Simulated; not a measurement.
# Field-gradient calculation, with input and output: KMgF₃

System: KMgF₃ (5 atoms in the cell).
Method: DFT, PBE, plane waves, PAW, spin-polarised.

The structure derives from an entry of the Crystallography Open Database. Figures and captions count atoms from 1; the log counts them from 0 in places.

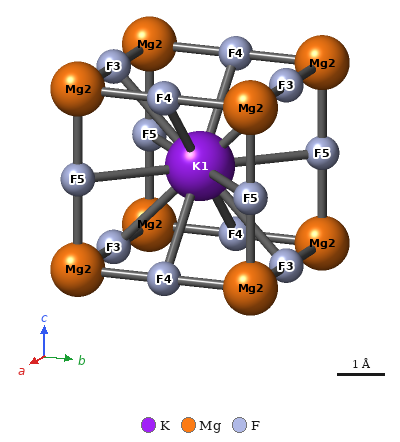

The structure as given in the input (ball-and-stick view of the cell of the calculation, seen slightly off an axis; atoms are numbered from 1 in the order of the input).

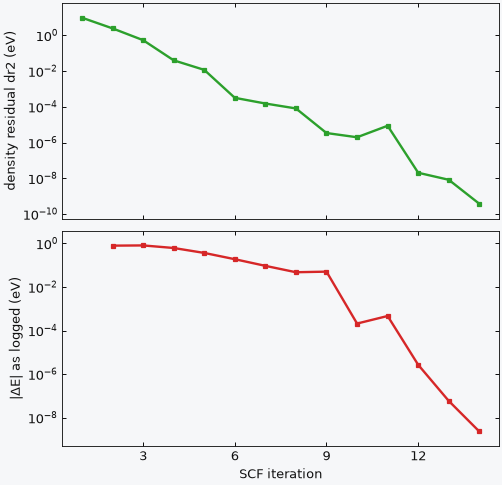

Convergence of the self-consistent field: density residual dr2 and size of the energy change against the SCF iteration. The residual comes down, with one marked jump up, by a factor of about 4, at step 11.

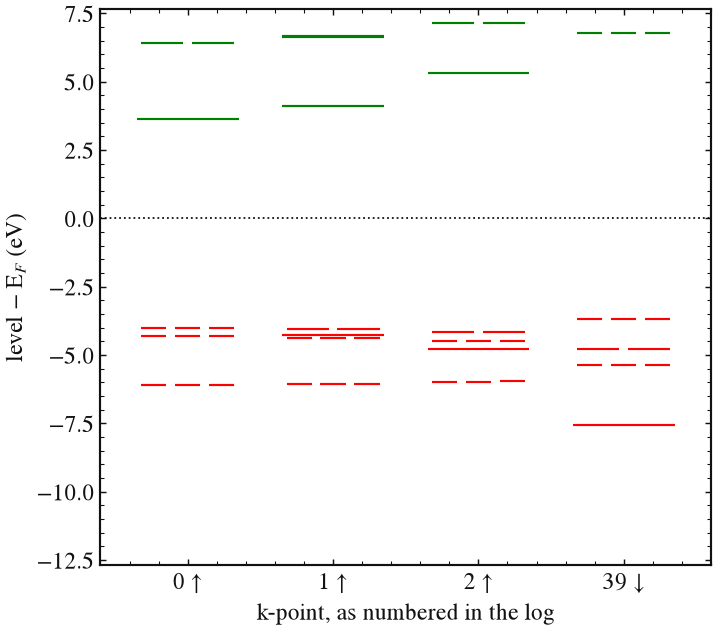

Kohn–Sham levels near the Fermi level (dotted) at the few k-points that the log prints; levels within 0.02 eV of each other stand side by side. Among these points the highest filled and lowest empty levels are 7.33 eV apart, which is the gap on the mesh.

These pictures come from the run below.

## Input
```yaml
crystal:
  lattice:
    - [3.9859, 0.0, 0.0]
    - [0.0, 3.9859, 0.0]
    - [0.0, 0.0, 3.9859]
  atoms:
    - { symbol: K, position: [0.5, 0.5, 0.5], spin: 3.0 }
    - { symbol: Mg, position: [0.0, 0.0, 0.0], spin: 2.0 }
    - { symbol: F, position: [0.5, 0.0, 0.0], spin: 2.0 }
    - { symbol: F, position: [0.0, 0.5, 0.0], spin: 1.0 }
    - { symbol: F, position: [0.0, 0.0, 0.5], spin: 1.0 }
kpoints:
  mp_grid: { grid: [6, 6, 6] }
scf:
  occupations: { method: fermi_dirac, width: 0.02 }
hamiltonian:
  xc: pbe
  pseudopotentials: { kind: paw }
output:
  forces: true
  stress: true
  populations: true
  efg:
    quadrupole_moments_barn: { K: 0.0603, Mg: 0.1994 }
    contact_densities: true
basis:
  ecutwfc: "51.4 Ry"
magnetization:
  spin_polarized: true
```

Launch command:
```bash
dft run input.yaml --threads 1 --pin off --max-ram 3072MiB --backend cpu --events-out ev --progress --plain --runs-dir out
```

## Output
```
Engine: dft, aarch64-unknown-linux-gnu
Pseudopotentials: kind: paw
Pseudopotential: K, paw, valence charge 9, recommended cutoff 420 eV (normal), K.paw
Pseudopotential: Mg, paw, valence charge 10, recommended cutoff 420 eV (normal), Mg.paw
Pseudopotential: F, paw, valence charge 7, recommended cutoff 420 eV (normal), F.paw
Functional definition: PBE
  parameter kappa = 0.804
  parameter beta = 0.06672455060314922
  exchange = pbe_x(kappa = kappa, mu = beta*pi^2/3)
  correlation = pbe_c(beta = beta)
Crystal: 5 atoms, lattice volume = 63.326 Å³
Basis set: ecut = 699.3326265218916 eV, 2601 PW (Γ), exchange–correlation on 72×72×72 points (8 copies of the dense FFT grid, shifted against one another)
Bands: 30, of which v1, the nominal top of the filled ones, is band 20 counted from 1 (19 counted from 0)
Symmetry: 16 space group operations
Space group: P4/mmm (ITA 123), of the structure as read, at distance tolerance 4.0e-5 Å
Magnetic group: BNS 123.339 (UNI 999), of the structure as read, at distance tolerance 4.0e-5 Å
k-points: 40 of 216
Non-local potential: K, projectors of the file, l = 0: 3, l = 1: 2, l = 2: 2
Non-local potential: Mg, projectors of the file, l = 0: 3, l = 1: 2, l = 2: 1
Non-local potential: F, projectors of the file, l = 0: 2, l = 1: 2, l = 2: 1
PAW form: soft (Blöchl's): semilocal exchange-correlation on the pseudo side does not see the compensation charge
PAW one-centre angular grid: K, 110 points (default); XC on 64 Gauss nodes
PAW one-centre angular grid: Mg, 110 points (default); XC on 64 Gauss nodes
PAW one-centre angular grid: F, 110 points (default); XC on 64 Gauss nodes
Initial density: superposition of atomic densities (chi_scale 0.1, normalization cell, long waves kept (reshape's long-wave potential 0.00 eV rms))
Starting moments: Σ|m| = 9 μB on 5 of 5 sites
Initial wavefunctions: pseudopotential atomic-orbital guess
Functional: x = pbe(κ = 0.804, μ = 0.2195149727645171), c = pbe(β = 0.06672455060314922)
SCF iter   1: F=—  HF=-5891.743495 eV  |F-HF|=—  |Δ(HF+E_count)|=         —  Δρ=2.00e-1 (↑1.92e-1 ↓2.00e-1)  dr2=9.72e0  dr2_m=1.96e1  M=0.000 μB ∫|m|=0.704 μB  β_m=0.30  ethr=3.10e-3  ⟨swp⟩=8.2  Hψ=12749  notcnv=0
preconditioner: auto → Resta (q_TF=auto, 2.527 Å⁻¹)  ε∞=3.0  [insulator: Δε(μ)=3.020 eV  Ē_g=18.015 eV  σ=0.020 eV  W_gap=1.00  n_scr=18 (ndim 8)  ℏωp=25.6 eV  f_vac=0.000  D(μ)=0.00/eV (n_scr^D=0)  ε∞_Penn≈3.0]
spin=Collinear: Resta preconditioning applied to the charge; magnetization (m = ρ↑ − ρ↓) channel mixes plain (no charge-response kernel on spin).
SCF iter   2: F=—  HF=-5892.536531 eV  |F-HF|=—  |Δ(HF+E_count)|=   7.93e-1  Δρ=1.46e-1 (↑1.21e-1 ↓1.46e-1)  dr2=2.45e0  dr2_m=9.90e0  M=0.000 μB ∫|m|=0.521 μB  β_m=0.30  ethr=3.10e-3  ⟨swp⟩=3.0  Hψ=5303  notcnv=0  defer=254
SCF iter   3: F=—  HF=-5893.348472 eV  |F-HF|=—  |Δ(HF+E_count)|=   8.12e-1  Δρ=1.05e-1 (↑8.26e-2 ↓1.05e-1)  dr2=5.38e-1  dr2_m=5.06e0  M=0.000 μB ∫|m|=0.385 μB  β_m=0.30  ethr=3.10e-3  ⟨swp⟩=3.6  Hψ=4639  notcnv=0  defer=254
SCF iter   4: F=—  HF=-5893.967254 eV  |F-HF|=—  |Δ(HF+E_count)|=   6.19e-1  Δρ=6.76e-2 (↑6.76e-2 ↓6.64e-2)  dr2=4.00e-2  dr2_m=2.59e0  M=0.000 μB ∫|m|=0.292 μB  β_m=0.30  ethr=1.35e-3  ⟨swp⟩=3.1  Hψ=5419  notcnv=0  defer=240
SCF iter   5: F=—  HF=-5894.334200 eV  |F-HF|=—  |Δ(HF+E_count)|=   3.67e-1  Δρ=4.87e-2 (↑4.87e-2 ↓4.70e-2)  dr2=1.17e-2  dr2_m=1.33e0  M=0.000 μB ∫|m|=0.223 μB  β_m=0.30  ethr=1.00e-4  ⟨swp⟩=2.4  Hψ=4035  notcnv=0  defer=240
SCF iter   6: F=—  HF=-5894.522814 eV  |F-HF|=—  |Δ(HF+E_count)|=   1.89e-1  Δρ=3.45e-2 (↑3.45e-2 ↓3.41e-2)  dr2=3.19e-4  dr2_m=6.82e-1  M=0.000 μB ∫|m|=0.171 μB  β_m=0.30  ethr=2.92e-5  ⟨swp⟩=2.3  Hψ=4350  notcnv=0  defer=240
SCF iter   7: F=—  HF=-5894.616374 eV  |F-HF|=—  |Δ(HF+E_count)|=   9.36e-2  Δρ=2.47e-2 (↑2.46e-2 ↓2.47e-2)  dr2=1.53e-4  dr2_m=3.53e-1  M=0.000 μB ∫|m|=0.131 μB  β_m=0.30  ethr=7.98e-7  ⟨swp⟩=2.0  Hψ=4321  notcnv=0  defer=240
Mixer restart at iter 7: flushing history
spin-set hold released at iteration 7 (site moments contracting): the magnetisation degrees of freedom join the quasi-Newton model from the next iteration; the mixer history was flushed
SCF iter   8: F=—  HF=-5894.664001 eV  |F-HF|=—  |Δ(HF+E_count)|=   4.76e-2  Δρ=1.78e-2 (↑1.78e-2 ↓1.78e-2)  dr2=8.11e-5  dr2_m=1.83e-1  M=0.000 μB ∫|m|=0.100 μB  β_m=0.65  ethr=3.83e-7  ⟨swp⟩=2.0  Hψ=4319  notcnv=0  defer=240
SCF iter   9: F=—  HF=-5894.714701 eV  |F-HF|=—  |Δ(HF+E_count)|=   5.07e-2  Δρ=8.16e-4 (↑8.02e-4 ↓8.16e-4)  dr2=3.41e-6  dr2_m=3.79e-4  M=0.000 μB ∫|m|=0.011 μB  β_m=0.82  ethr=2.03e-7  ⟨swp⟩=3.0  Hψ=5853  notcnv=0  defer=240
SCF iter  10: F=—  HF=-5894.714910 eV  |F-HF|=—  |Δ(HF+E_count)|=   2.09e-4  Δρ=2.98e-4 (↑2.98e-4 ↓2.78e-4)  dr2=1.98e-6  dr2_m=4.73e-5  M=0.000 μB ∫|m|=0.004 μB  β_m=0.91  ethr=8.53e-9  ⟨swp⟩=3.1  Hψ=4660  notcnv=0  defer=240
SCF iter  11: F=—  HF=-5894.715375 eV  |F-HF|=—  |Δ(HF+E_count)|=   4.65e-4  Δρ=8.09e-5 (↑8.05e-5 ↓8.09e-5)  dr2=8.70e-6  dr2_m=3.34e-8  M=0.000 μB ∫|m|=0.000 μB  β_m=0.71  ethr=4.96e-9  ⟨swp⟩=2.9  Hψ=4099  notcnv=0  defer=240
SCF iter  12: F=—  HF=-5894.715372 eV  |F-HF|=—  |Δ(HF+E_count)|=   2.66e-6  Δρ=8.29e-6 (↑7.43e-6 ↓8.29e-6)  dr2=2.04e-8  dr2_m=2.46e-8  M=0.000 μB ∫|m|=0.000 μB  β_m=0.85  ethr=2.50e-10  ⟨swp⟩=9.4  Hψ=12331  notcnv=0
SCF iter  13: F=—  HF=-5894.715372 eV  |F-HF|=—  |Δ(HF+E_count)|=   5.84e-8  Δρ=2.73e-6 (↑2.73e-6 ↓2.38e-6)  dr2=8.26e-9  dr2_m=1.40e-10  M=0.000 μB ∫|m|=0.000 μB  β_m=0.72  ethr=5.11e-11  ⟨swp⟩=4.2  Hψ=7082  notcnv=0
SCF iter  14: F=-5894.715372 eV  HF=-5894.715372 eV  |F-HF|=1.41e-10  |Δ(HF+E_count)|=   2.30e-9  Δρ=6.48e-7 (↑4.78e-7 ↓6.48e-7)  dr2=3.75e-10  dr2_m=3.97e-11  M=0.000 μB ∫|m|=0.000 μB  ethr=2.07e-11  ⟨swp⟩=3.2  Hψ=5753  notcnv=0
SCF 1 converged in 14 iterations: F = -5894.715372 eV  dr2 = 3.75e-10
  greatest PAW one-centre occupation: 1.000 electrons in one spin orbital (limit 2), on the Mg atom at site 1 (counted from 0), in its partial waves of l = 0
WARN: the starting moments were not kept: the SCF closed with an absolute magnetisation of 2.6e-6 μB, where they sum to 9 μB in size (5 sites). That is at most 0.1 of that sum. Measured as dr2_m measures the in/out step, that magnetisation stands 2.0e-12 eV from none, at or under the dr2_threshold of 1.0e-7 eV: it is no larger than a step whose dr2_m would equal this threshold. The system may hold no moment; this SCF shows only that its start led to no more than that. To try another start: raise the starting moments (crystal.atoms[].spin, magnetization.per_species, magnetization.initial_magnetization, or on a non-collinear deck that types none of these the spinor_matrix: blocks that start its atoms; where the total moment is fixed, keep their sum and leave initial_magnetization as it is; typed ones take the place of any that the run laid by itself, positive ones on a crystal's lanthanoids without a Hubbard term where scf.initial_density.shell_occupations: [] is typed) or, if the notice of its spin-set hold's release reads "site moments contracting" or "site moments show no strong build", lengthen the hold (scf.mixing.spin_hold: { on: { confirm: 4 } }). Each may lead to a state that holds a moment. A second SCF, from the converged charge density, with the starting moments and any scf.initial_density.shell_occupations laid on it anew, would have followed, and was not run: the deck does not ask for one (magnetization.retry_lost_moments is false, the default). To let it run, set magnetization.retry_lost_moments: true and run the deck again, where that key's refused combinations let it; where memory then withholds it, that run's warning says so.
SCF converged after 14 iterations
Magnetization: 0.0000 μB (20.0000 up, 20.0000 down)
Absolute magnetization: 0.0000 μB (∫|ρ↑−ρ↓|, with the PAW one-centre terms)
Spin contamination: 0.0000 ħ² per cell (⟨S²⟩ above its minimum at these occupations)
Per-site moments (μB) at R_I (Å): [(-1.0148047360460315e-7, 1.1626134791417273), (1.0948520492670244e-8, 0.822091875), (4.821931749800013e-7, 0.822091875), (-1.7204692944989195e-7, 0.822091875), (-1.7204692961763066e-7, 0.822091875)]
Free energy (F): -5894.715372 eV
Harris-Foulkes:  -5894.715372 eV  (|F-HF|=1.41e-10)
Internal energy: -5894.715372 eV  (E = F + TS)
E sigma→0 (E₀):  -5894.715372 eV
Fermi energy:    6.541869 eV
--- Per-component energies (eV) ---
  E_band       = -499.936893
  E_kinetic    = 956.642239
  E_local      = -3733.162930  (includes V_loc(G=0)·N_el)
  E_nonlocal   = 328.162980
  E_hartree    = 1358.755785
  E_xc         = -407.208730
  E_vxc        = -513.904761  (∫ρ·V_xc dr)
  E_paw        = -1676.267709  (= ΣΔE_a)
  E_vpaw       = -255.185646  (= ΣTr[D̂ρ^β])
  E_aug_tail   = 0.000548  (compensation charges beyond the density's cutoff)
  E_ewald      = -2721.637555
  E_smearing   = -0.000000  (= −TS)
  E_closure    = 0.000000  (closes the sum)
  Σ components = -5894.715372   (vs F -5894.715372, Δ=0.00e0)
--- Forces (eV/Å), atoms counted from 1 ---
  atom   1  K     -0.00000000    -0.00000000     0.00000000
  atom   2  Mg     0.00000000     0.00000000     0.00000000
  atom   3  F     -0.00000000     0.00000000     0.00000000
  atom   4  F     -0.00000000     0.00000000     0.00000000
  atom   5  F      0.00000000    -0.00000000     0.00000000
  max |Σ_I F_I| component: 1.28e-29 eV/Å
--- Stress (GPa, compression-positive) ---
        3.772270       0.000000       0.000000
        0.000000       3.772287       0.000000
        0.000000       0.000000       3.772287
  P = ⅓ Tr σ = 3.7723 GPa (37.723 kbar)
--- PAW observables at the nuclei: V_zz in 10²¹ V/m², potentials from the cell's mean, atoms counted from 1 ---
  atom   1  K  V_zz =    -0.000006   η = 0.0000   by run symmetry: allowed   C_q = -0.0000 MHz
            electrostatic potential = -2065.822262 V   contact ρ = 34766.619271 e/Å³   contact ρ_s (e/Å³): all electrons -0.000026, valence -0.000026
  atom   2  Mg V_zz =    +0.000004   η = 0.0000   by run symmetry: allowed   C_q = +0.0000 MHz
            electrostatic potential = -1101.304636 V   contact ρ = 7795.456388 e/Å³   contact ρ_s (e/Å³): all electrons +0.000026, valence +0.000026
  atom   3  F  V_zz =    +4.681429   η = 0.0000   by run symmetry: allowed
            electrostatic potential = -737.147651 V   contact ρ = 3125.813032 e/Å³   contact ρ_s (e/Å³): all electrons +0.000008, valence +0.000010
  atom   4  F  V_zz =    +4.681427   η = 0.0000   by run symmetry: allowed
            electrostatic potential = -737.147547 V   contact ρ = 3125.813025 e/Å³   contact ρ_s (e/Å³): all electrons -0.000005, valence -0.000006
  atom   5  F  V_zz =    +4.681427   η = 0.0000   by run symmetry: allowed
            electrostatic potential = -737.147547 V   contact ρ = 3125.813025 e/Å³   contact ρ_s (e/Å³): all electrons -0.000005, valence -0.000006
--- Band table (eV; the first three rows and the last of 80) ---
  k-point 0 ↑: bands = ["-67.9192", "-34.6823", "-34.6823", "-34.6823", "-22.7902", "-17.2591", "-16.6078", "-16.6078", "-6.2821", "-6.2821", "-6.2821", "0.4536", "0.4536", "0.4536", "2.2273", "2.2273", "2.2273", "2.5315", "2.5315", "2.5315", "10.1834", "12.9403", "12.9403", "15.0645", "15.0645", "15.0645", "16.9050", "19.7763", "19.7763", "19.7763"]
  k-point 1 ↑: bands = ["-67.9192", "-34.6841", "-34.6823", "-34.6823", "-22.7831", "-17.2276", "-16.6407", "-16.6057", "-6.2785", "-6.2684", "-6.2684", "0.4740", "0.4850", "0.4850", "2.1641", "2.1714", "2.1714", "2.2745", "2.4784", "2.4784", "10.6645", "13.1823", "13.2267", "15.1870", "15.2031", "15.2031", "16.8929", "19.6167", "19.7561", "19.7561"]
  k-point 2 ↑: bands = ["-67.9192", "-34.6877", "-34.6822", "-34.6822", "-22.7689", "-17.1531", "-16.7177", "-16.6015", "-6.2713", "-6.2407", "-6.2407", "0.5530", "0.5530", "0.5726", "1.7392", "2.0418", "2.0539", "2.0539", "2.3750", "2.3750", "11.8396", "13.6889", "13.6938", "15.4695", "15.4840", "15.4840", "16.8077", "19.1807", "19.7093", "19.7093"]
  k-point 39 ↓: bands = ["-67.9190", "-34.6890", "-34.6890", "-34.6890", "-22.7280", "-16.7672", "-16.7672", "-16.7672", "-6.4678", "-6.4678", "-6.4678", "-1.0214", "1.1861", "1.1861", "1.1861", "1.7437", "1.7437", "2.8512", "2.8512", "2.8513", "13.3109", "13.3109", "13.3109", "16.8146", "16.8146", "16.8677", "18.0055", "18.0055", "18.0055", "18.0615"]
--- Löwdin populations: 5 sites ---
  site symbol       q [e]    m [muB]
     0      K      8.1794    -0.0000
     1     Mg      8.3292    -0.0000
     2      F      7.7734     0.0000
     3      F      7.7734    -0.0000
     4      F      7.7734    -0.0000
  spilling = 0.004281 (of n_electrons = 40.000000)
```

## Key numbers

```csv
quantity,value
outcome,converged
space group (tolerance 0.01 Å),Pm-3m (221)
electrons treated,40
free energy,−5894.7154 eV
Fermi energy,6.542 eV
gap on the k-point mesh,7.33 eV
net moment of the cell,0.00 μB
integrated absolute moment,0.00 μB
pressure,3.77 GPa
field gradient V_zz (10²¹ V/m²),"K 0.0000, Mg 0.0000, F 4.68, F 4.68, F 4.68"
largest force (length of the vector),under 0.001 eV/Å
hardware,"1 thread of Arm Neoverse V2, 24 GiB of memory available, shared host"
wall time,33 s
peak memory,0.53 GiB
```

Settings chosen away from the usual ones: basis.ecutwfc = "51.4 Ry", magnetization = {"spin_polarized": true}. The program warns: some starting moments were not kept.
